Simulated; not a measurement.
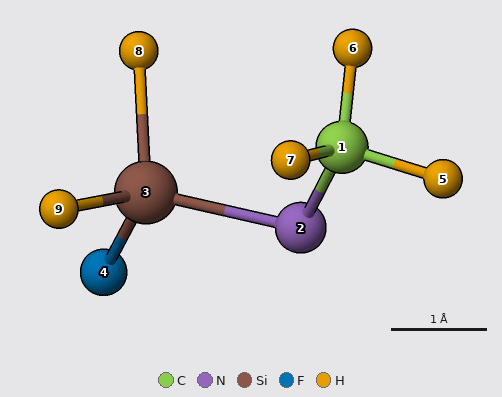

Figure 1. The structure as given in the input (ball-and-stick view, seen at a tilt; atoms are numbered from 1 in the order of the input).

Geometry relaxation, with input and output: CH5FNSi

System: CH5FNSi, multiplicity 2, SMILES C[N][SiH2]F.
Method: UKS PBE-D4/def2-SVP.

The geometry: force-field start. Figures and captions count atoms from 1; the log counts them from 0 in places.

## The program's output
```
Functional definition: PBE
  name "PBE"
  cite "Perdew, Burke & Ernzerhof, Phys. Rev. Lett. 77, 3865 (1996) doi:10.1103/PhysRevLett.77.3865"
  parent pbe
  parameter kappa = 0.804
  parameter beta = 0.06672455060314922
  exchange = pbe_x(kappa = kappa, mu = beta*pi^2/3)
  correlation = pbe_c(beta = beta)
964 factors; their error is unknown
mean field evaluation 1: about -13178.2555 eV, gradient 4.1e1 eV
mean field evaluation 2: about -13153.1918 eV, gradient 8.0e1 eV
mean field evaluation 4: about -13185.5415 eV, gradient 8.2e0 eV
mean field evaluation 8: about -13185.8219 eV, gradient 2.2e-1 eV
mean field evaluation 16: about -13185.7563 eV, gradient 1.4e-4 eV
mean field -13185.75634813 eV, -484.5676081670 hartree, gradient 3.3e-5 eV, S^2 0.752652; 3 other end points of the search recorded, 0 dependent functions left out
the calculation of the forces begins
reference -13185.75638032 eV, -484.5676093501 hartree; 21, 20 occupied and 64, 65 virtual orbitals, 964 factors
relax step   1: F+E_penalty+E_count = -13185.90504819 eV  Δ(F+E_penalty+E_count) = +0.000e0 eV  max|allowed force component| = 3.475e0 eV/Å  Δτ_max = 0.0000 Å  (63 SCF iters, accepted)
these checks for a lower state are left out or cut short: starts, cluster_reference, orbital_swaps, neighbouring_geometries, increment
964 factors; their error is unknown
mean field evaluation 32: about -13186.1049 eV, gradient 2.0e-1 eV
mean field -13186.10518834 eV, -484.5804278084 hartree, gradient 2.4e-5 eV, S^2 0.752733; 0 other end points of the search recorded, 0 dependent functions left out
[... from here on the field's lines of each further geometry are left out, up to the last ...]
relax step   2: F+E_penalty+E_count = -13186.25349604 eV  Δ(F+E_penalty+E_count) = -3.484e-1 eV  max|allowed force component| = 1.260e0 eV/Å  Δτ_max = 0.0707 Å  (32 SCF iters, accepted)
relax step   3: F+E_penalty+E_count = -13186.33594883 eV  Δ(F+E_penalty+E_count) = -8.245e-2 eV  max|allowed force component| = 2.782e-1 eV/Å  Δτ_max = 0.0543 Å  (33 SCF iters, accepted)
relax step   4: F+E_penalty+E_count = -13186.34780557 eV  Δ(F+E_penalty+E_count) = -1.186e-2 eV  max|allowed force component| = 2.419e-1 eV/Å  Δτ_max = 0.1169 Å  (34 SCF iters, accepted)
relax step   5: F+E_penalty+E_count = -13186.35413322 eV  Δ(F+E_penalty+E_count) = -6.328e-3 eV  max|allowed force component| = 7.375e-2 eV/Å  Δτ_max = 0.0327 Å  (33 SCF iters, accepted)
relax step   6: F+E_penalty+E_count = -13186.35468058 eV  Δ(F+E_penalty+E_count) = -5.474e-4 eV  max|allowed force component| = 6.550e-2 eV/Å  Δτ_max = 0.0208 Å  (36 SCF iters, accepted)
relax step   7: F+E_penalty+E_count = -13186.35498624 eV  Δ(F+E_penalty+E_count) = -3.057e-4 eV  max|allowed force component| = 1.704e-2 eV/Å  Δτ_max = 0.0251 Å  (32 SCF iters, accepted)
relax step   8: F+E_penalty+E_count = -13186.35526535 eV  Δ(F+E_penalty+E_count) = -2.791e-4 eV  max|allowed force component| = 7.454e-2 eV/Å  Δτ_max = 0.0407 Å  (32 SCF iters, accepted)
relax step   9: F+E_penalty+E_count = -13186.35558052 eV  Δ(F+E_penalty+E_count) = -3.152e-4 eV  max|allowed force component| = 7.997e-2 eV/Å  Δτ_max = 0.0251 Å  (35 SCF iters, accepted)
relax step  10: F+E_penalty+E_count = -13186.35607553 eV  Δ(F+E_penalty+E_count) = -4.950e-4 eV  max|allowed force component| = 9.388e-2 eV/Å  Δτ_max = 0.0464 Å  (32 SCF iters, accepted)
relax step  11: F+E_penalty+E_count = -13186.35639146 eV  Δ(F+E_penalty+E_count) = -3.159e-4 eV  max|allowed force component| = 6.996e-2 eV/Å  Δτ_max = 0.0208 Å  (35 SCF iters, accepted)
relax step  12: F+E_penalty+E_count = -13186.35682226 eV  Δ(F+E_penalty+E_count) = -4.308e-4 eV  max|allowed force component| = 4.755e-2 eV/Å  Δτ_max = 0.0565 Å  (34 SCF iters, accepted)
relax step  13: F+E_penalty+E_count = -13186.35703020 eV  Δ(F+E_penalty+E_count) = -2.079e-4 eV  max|allowed force component| = 4.516e-2 eV/Å  Δτ_max = 0.0327 Å  (35 SCF iters, accepted)
the calculation of the forces begins
reference -13186.21111588 eV, -484.5843205739 hartree; 21, 20 occupied and 64, 65 virtual orbitals, 964 factors
relax step  14: F+E_penalty+E_count = -13186.35711765 eV  Δ(F+E_penalty+E_count) = -8.745e-5 eV  max|allowed force component| = 2.640e-2 eV/Å  Δτ_max = 0.0076 Å  (27 SCF iters, accepted)
964 factors; their error is unknown
mean field evaluation 128: about -13186.2495 eV, gradient 2.3e0 eV
```

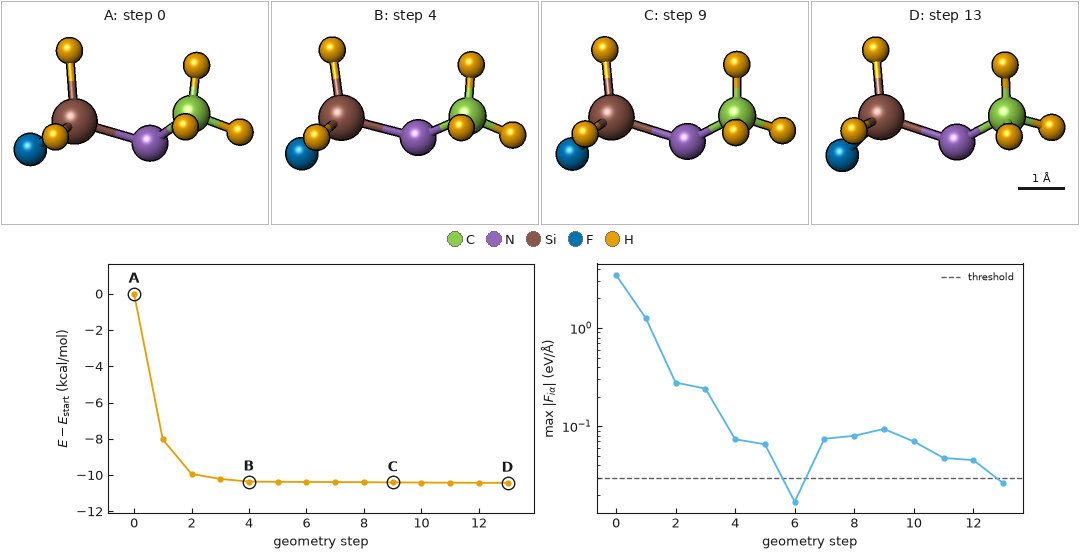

Figure 2. Frames of the relaxation (ball-and-stick view, seen at a tilt) above the curves, on which the letters mark them (the first geometry is step 0 here and step 1 in the log).

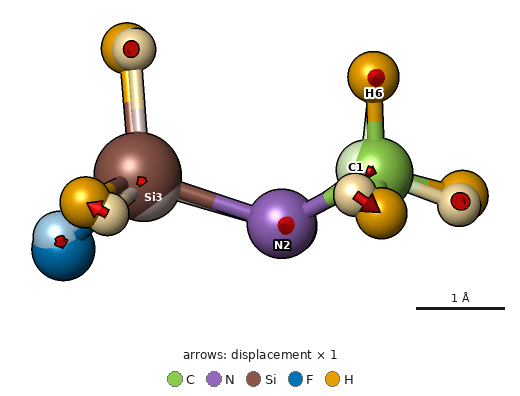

Figure 3. Start (faint) and end (solid) with the displacements as red arrows, at true length (ball-and-stick view, seen at a tilt). The two geometries are laid on each other by the best rigid fit. Over 13 geometry steps the energy falls by 10.4 kcal/mol. Largest force component: 3.5 eV/Å at the start, 0.026 eV/Å at the end. The largest move after the best rigid fit is that of H7, 0.37 Å. Largest moves by element: H 0.37 Å, N 0.25 Å, F 0.15 Å, C 0.13 Å, Si 0.12 Å. Among the contacts that change: Si3–F4 1.547 → 1.633 Å, Si3–H9 1.433 → 1.507 Å, C1–H6 1.065 → 1.120 Å, Si3–H8 1.554 → 1.507 Å. Among the angles that change: C1–N2–Si3 111.3° → 126.2°, N2–C1–H7 115.3° → 108.5°, H5–C1–H6 103.5° → 109.0°. (Atoms are counted from 1 in the order of the input.)

```
mean field -13186.21108388 eV, -484.5843193977 hartree, gradient 2.0e-5 eV, S^2 0.752858; 4 other end points of the search recorded, 0 dependent functions left out
the calculation of the forces begins
reference -13186.21111588 eV, -484.5843205739 hartree; 21, 20 occupied and 64, 65 virtual orbitals, 964 factors
Total energy: -13186.35714965 eV, -484.5896872158 hartree
Atom 0 at    -0.124743     1.379334    -0.361141 Å, force     0.008633     0.016503    -0.012030 eV/Å
Atom 1 at    -0.715556     0.198902     0.153500 Å, force     0.011698    -0.020730     0.000187 eV/Å
Atom 2 at     0.082206    -1.328137     0.392166 Å, force    -0.012369     0.017323    -0.000366 eV/Å
Atom 3 at    -0.937852    -2.320191     1.193610 Å, force    -0.000393    -0.001520     0.000611 eV/Å
Atom 4 at    -0.690699     2.292963    -0.064609 Å, force     0.006700    -0.013810    -0.006484 eV/Å
Atom 5 at     0.961607     1.534146    -0.137913 Å, force    -0.012952     0.000312    -0.005763 eV/Å
Atom 6 at    -0.190896     1.350958    -1.482889 Å, force    -0.000176    -0.000099     0.026403 eV/Å
Atom 7 at     1.325827    -1.192249     1.232771 Å, force    -0.003457     0.000170    -0.005453 eV/Å
Atom 8 at     0.378506    -1.961826    -0.942596 Å, force     0.002316     0.001852     0.002895 eV/Å
Dipole moment:     0.372493     0.352175    -0.284611 e Å
```

## Trajectory as extended XYZ (Å, eV, eV/Å), 14 frames, from step=1 to step=14
```
9
Properties=species:S:1:pos:R:3:forces:R:3 step=1 energy=-13185.90505
C    -0.0725    1.2656   -0.3333   -3.4749   1.6972   0.0386
N    -0.8350    0.2591    0.3714    0.5643   0.2508  -0.3307
Si   -0.0186   -1.2746    0.3609    2.5771   2.1977   0.0133
F    -0.7838   -2.3369    1.1854   -1.8489  -2.3622   1.7461
H    -0.6918    2.2387   -0.3316    0.6061  -0.7051   0.0316
H     0.8594    1.5642    0.0858    1.7354  -0.0176   0.7681
H     0.0539    1.0906   -1.4058    0.3687  -0.5731  -0.6744
H     1.3763   -1.1111    1.0266   -0.5584   0.0025  -0.2163
H     0.2005   -1.7417   -0.9765    0.0305  -0.4903  -1.3764
9
Properties=species:S:1:pos:R:3:forces:R:3 step=2 energy=-13186.25350
C    -0.1211    1.3169   -0.3359   -1.1119   0.3428   0.1232
N    -0.8105    0.2566    0.3617    0.3112   0.4164  -0.2705
Si    0.0210   -1.2816    0.3756    1.2499   1.2596  -0.3935
F    -0.7978   -2.3586    1.1951   -1.0136  -1.2234   0.9292
H    -0.6976    2.2879   -0.3302    0.1786  -0.4581   0.0508
H     0.8744    1.5400    0.0873    0.4493  -0.0255   0.1578
H     0.0557    1.0616   -1.4071    0.1085  -0.0622  -0.1220
H     1.3727   -1.1083    1.0531   -0.1828  -0.0557  -0.0770
H     0.1916   -1.7607   -1.0167    0.0107  -0.1938  -0.3981
9
Properties=species:S:1:pos:R:3:forces:R:3 step=3 energy=-13186.33595
C    -0.1377    1.3504   -0.3475   -0.0775  -0.2782   0.1749
N    -0.7697    0.2613    0.3370    0.2090   0.0154  -0.1124
Si    0.0534   -1.2881    0.3869    0.0156   0.2253  -0.2458
F    -0.8466   -2.3611    1.2119   -0.1208  -0.1044   0.1357
H    -0.7332    2.2841   -0.2956   -0.0221   0.0842  -0.0116
H     0.8867    1.5558    0.0599   -0.0180   0.0792  -0.0354
H     0.0436    1.1103   -1.4278   -0.0116   0.0412   0.0007
H     1.3820   -1.1526    1.0804    0.0122  -0.0324   0.0406
H     0.2098   -1.8062   -1.0223    0.0131  -0.0303   0.0532
9
Properties=species:S:1:pos:R:3:forces:R:3 step=4 energy=-13186.34781
C    -0.1406    1.3761   -0.3521    0.0328   0.1214  -0.0173
N    -0.6653    0.2329    0.2928   -0.2306   0.2271   0.0507
Si    0.0749   -1.3238    0.3760   -0.0691  -0.2419   0.1158
F    -0.9032   -2.3232    1.2303    0.1226   0.0934  -0.1026
H    -0.7777    2.2860   -0.2609   -0.0798  -0.0997   0.0629
H     0.8744    1.6470    0.0398    0.0506  -0.0105  -0.0917
H     0.0130    1.1927   -1.4469    0.0992   0.0214  -0.0224
H     1.3846   -1.2315    1.1075    0.0602  -0.0486   0.0311
H     0.2284   -1.9023   -1.0035    0.0141  -0.0626  -0.0265
9
Properties=species:S:1:pos:R:3:forces:R:3 step=5 energy=-13186.35413
C    -0.1425    1.3905   -0.3537    0.0110  -0.0029  -0.0028
N    -0.6680    0.2426    0.2923    0.0211   0.0215  -0.0218
Si    0.0738   -1.3271    0.3762   -0.0137  -0.0737   0.0549
F    -0.9037   -2.3217    1.2317    0.0298   0.0729  -0.0525
H    -0.7994    2.2848   -0.2521    0.0268  -0.0508   0.0013
H     0.8786    1.6678    0.0225   -0.0423  -0.0157   0.0041
H     0.0268    1.2135   -1.4491   -0.0163   0.0066   0.0165
H     1.3886   -1.2638    1.1103   -0.0009   0.0169  -0.0048
H     0.2342   -1.9326   -0.9953   -0.0154   0.0252   0.0051
9
Properties=species:S:1:pos:R:3:forces:R:3 step=6 energy=-13186.35468
C    -0.1417    1.3888   -0.3570    0.0041  -0.0151   0.0655
N    -0.6648    0.2381    0.2843   -0.0001   0.0045  -0.0087
Si    0.0788   -1.3293    0.3809   -0.0053   0.0302  -0.0159
F    -0.9110   -2.3166    1.2248   -0.0031  -0.0033   0.0070
H    -0.7940    2.2825   -0.2370   -0.0008  -0.0082  -0.0176
H     0.8830    1.6577    0.0107    0.0042   0.0039  -0.0113
H     0.0082    1.2204   -1.4553   -0.0034  -0.0016  -0.0137
H     1.3876   -1.2628    1.1246   -0.0017  -0.0005  -0.0014
H     0.2423   -1.9249   -0.9931    0.0061  -0.0099  -0.0039
9
Properties=species:S:1:pos:R:3:forces:R:3 step=7 energy=-13186.35499
C    -0.1404    1.3869   -0.3522    0.0170   0.0140   0.0017
N    -0.6805    0.2323    0.2656    0.0069  -0.0099  -0.0034
Si    0.0782   -1.3274    0.3792   -0.0116   0.0114   0.0118
F    -0.9094   -2.3147    1.2260    0.0066  -0.0031   0.0038
H    -0.7833    2.2861   -0.2229   -0.0028  -0.0071  -0.0092
H     0.8918    1.6414    0.0045   -0.0020  -0.0088   0.0029
H    -0.0039    1.2287   -1.4550   -0.0115   0.0068   0.0023
H     1.3842   -1.2473    1.1275   -0.0082  -0.0039  -0.0043
H     0.2518   -1.9320   -0.9896    0.0056   0.0004  -0.0056
9
Properties=species:S:1:pos:R:3:forces:R:3 step=8 energy=-13186.35527
C    -0.1379    1.3851   -0.3471    0.0446   0.0042  -0.0745
N    -0.7018    0.2220    0.2325    0.0161   0.0081  -0.0070
Si    0.0774   -1.3256    0.3790   -0.0062  -0.0002   0.0249
F    -0.9098   -2.3119    1.2274    0.0102  -0.0078  -0.0008
H    -0.7648    2.2923   -0.1950   -0.0016  -0.0146   0.0127
H     0.9081    1.6118   -0.0115   -0.0320  -0.0116   0.0060
H    -0.0339    1.2495   -1.4586   -0.0146   0.0168   0.0415
H     1.3763   -1.2277    1.1380   -0.0121  -0.0022  -0.0006
H     0.2748   -1.9416   -0.9819   -0.0044   0.0072  -0.0022
9
Properties=species:S:1:pos:R:3:forces:R:3 step=9 energy=-13186.35558
C    -0.1357    1.3843   -0.3473    0.0398  -0.0008  -0.0800
N    -0.7092    0.2171    0.2156    0.0238   0.0106  -0.0109
Si    0.0778   -1.3253    0.3799   -0.0066   0.0020   0.0198
F    -0.9105   -2.3119    1.2265    0.0037  -0.0102  -0.0002
H    -0.7547    2.2941   -0.1768    0.0055  -0.0189   0.0124
H     0.9170    1.5969   -0.0231   -0.0437  -0.0092  -0.0038
H    -0.0539    1.2640   -1.4633   -0.0095   0.0177   0.0628
H     1.3701   -1.2195    1.1489   -0.0095   0.0002  -0.0040
H     0.2874   -1.9457   -0.9775   -0.0035   0.0087   0.0039
9
Properties=species:S:1:pos:R:3:forces:R:3 step=10 energy=-13186.35608
C    -0.1317    1.3828   -0.3509    0.0113  -0.0078  -0.0555
N    -0.7174    0.2100    0.1903    0.0317   0.0111  -0.0155
Si    0.0779   -1.3257    0.3840   -0.0009   0.0196  -0.0104
F    -0.9148   -2.3145    1.2224   -0.0027  -0.0057   0.0018
H    -0.7367    2.2959   -0.1437    0.0227  -0.0377  -0.0021
H     0.9312    1.5730   -0.0475   -0.0484  -0.0009  -0.0240
H    -0.0908    1.2904   -1.4728    0.0009   0.0157   0.0939
H     1.3591   -1.2077    1.1693   -0.0094   0.0013  -0.0002
H     0.3115   -1.9502   -0.9681   -0.0051   0.0043   0.0120
9
Properties=species:S:1:pos:R:3:forces:R:3 step=11 energy=-13186.35639
C    -0.1305    1.3819   -0.3528    0.0068  -0.0064  -0.0342
N    -0.7181    0.2071    0.1818    0.0365   0.0059  -0.0161
Si    0.0796   -1.3264    0.3850   -0.0145   0.0322  -0.0059
F    -0.9175   -2.3153    1.2176   -0.0080  -0.0124   0.0072
H    -0.7286    2.2953   -0.1280    0.0184  -0.0305  -0.0069
H     0.9370    1.5646   -0.0635   -0.0347   0.0008  -0.0141
H    -0.1077    1.3023   -1.4753   -0.0048   0.0096   0.0700
H     1.3528   -1.2029    1.1825   -0.0056  -0.0012  -0.0096
H     0.3213   -1.9529   -0.9644    0.0060   0.0021   0.0095
9
Properties=species:S:1:pos:R:3:forces:R:3 step=12 energy=-13186.35682
C    -0.1270    1.3811   -0.3573   -0.0076   0.0145  -0.0130
N    -0.7191    0.2027    0.1630    0.0352  -0.0305  -0.0080
Si    0.0788   -1.3279    0.3891    0.0155   0.0476  -0.0102
F    -0.9300   -2.3179    1.2060   -0.0119  -0.0065   0.0049
H    -0.7076    2.2950   -0.0896    0.0234  -0.0293  -0.0128
H     0.9520    1.5464   -0.1057   -0.0231  -0.0027  -0.0038
H    -0.1549    1.3330   -1.4805   -0.0057   0.0007   0.0424
H     1.3382   -1.1969    1.2072   -0.0134   0.0041   0.0034
H     0.3580   -1.9615   -0.9492   -0.0123   0.0021  -0.0029
9
Properties=species:S:1:pos:R:3:forces:R:3 step=13 energy=-13186.35703
C    -0.1248    1.3796   -0.3600    0.0012   0.0172  -0.0215
N    -0.7167    0.1991    0.1540    0.0205  -0.0280   0.0014
Si    0.0816   -1.3288    0.3915   -0.0087   0.0452  -0.0090
F    -0.9364   -2.3198    1.1964   -0.0025  -0.0055   0.0047
H    -0.6942    2.2936   -0.0691    0.0194  -0.0277  -0.0084
H     0.9605    1.5357   -0.1307   -0.0255   0.0011  -0.0081
H    -0.1840    1.3479   -1.4826    0.0030   0.0022   0.0414
H     1.3285   -1.1910    1.2274   -0.0085  -0.0047  -0.0046
H     0.3740   -1.9625   -0.9441    0.0011   0.0003   0.0042
9
Properties=species:S:1:pos:R:3:forces:R:3 step=14 energy=-13186.35712
C    -0.1247    1.3793   -0.3611    0.0086   0.0165  -0.0120
N    -0.7156    0.1989    0.1535    0.0117  -0.0207   0.0002
Si    0.0822   -1.3281    0.3922   -0.0124   0.0173  -0.0004
F    -0.9379   -2.3202    1.1936   -0.0004  -0.0015   0.0006
H    -0.6907    2.2930   -0.0646    0.0067  -0.0138  -0.0065
H     0.9616    1.5341   -0.1379   -0.0130   0.0003  -0.0058
H    -0.1909    1.3510   -1.4829   -0.0002  -0.0001   0.0264
H     1.3258   -1.1922    1.2328   -0.0035   0.0002  -0.0055
H     0.3785   -1.9618   -0.9426    0.0023   0.0019   0.0029
```

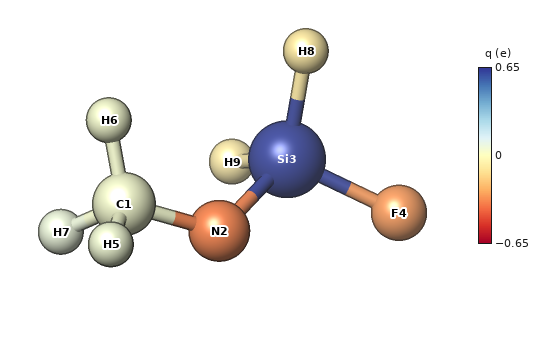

Figure 4. Mulliken charges, as the colour of each atom (ball-and-stick view, seen at a tilt; atoms are numbered from 1 in the order of the input). By element: C +0.04, N −0.34, Si +0.62, F −0.30 and H −0.09 to +0.07 e.

This output came from the following input.

## Input
```yaml
crystal:
  periodic: [false, false, false]
  atoms:
    - {symbol: C, position_ang: [-0.072500, 1.265600, -0.333300]}
    - {symbol: N, position_ang: [-0.835000, 0.259100, 0.371400]}
    - {symbol: Si, position_ang: [-0.018600, -1.274600, 0.360900]}
    - {symbol: F, position_ang: [-0.783800, -2.336900, 1.185400]}
    - {symbol: H, position_ang: [-0.691800, 2.238700, -0.331600]}
    - {symbol: H, position_ang: [0.859400, 1.564200, 0.085800]}
    - {symbol: H, position_ang: [0.053900, 1.090600, -1.405800]}
    - {symbol: H, position_ang: [1.376300, -1.111100, 1.026600]}
    - {symbol: H, position_ang: [0.200500, -1.741700, -0.976500]}
basis:
  gaussian: {orbitals: def2-SVP}
magnetization: {spin_polarized: true, initial_magnetization: 1}
hamiltonian: {xc: pbe, dispersion: d4}
relax: {f_tol: 0.03, max_steps: 200}
```

Launch command:
```bash
dft run in.yaml --threads 4 --pin off --events-out ev --progress --plain --max-ram 10444MiB
```

## Summary

| quantity | value |
| --- | --- |
| outcome | converged |
| total energy | −13186.3571 eV |
| mean-field energy | −13186.2111 eV |
| dispersion energy | −0.1460 eV |
| ⟨S²⟩ | 0.753 |
| SCF solution under orbital rotations | stable |
| largest force (length of the vector) at the end | 0.026 eV/Å |
| dipole moment | 2.82 D |
| hardware | 4 threads of Arm Neoverse V2, 23 GiB of memory available, shared host |
| wall time | 17 s (CPU time 59 s) |
| peak memory | 0.18 GiB |
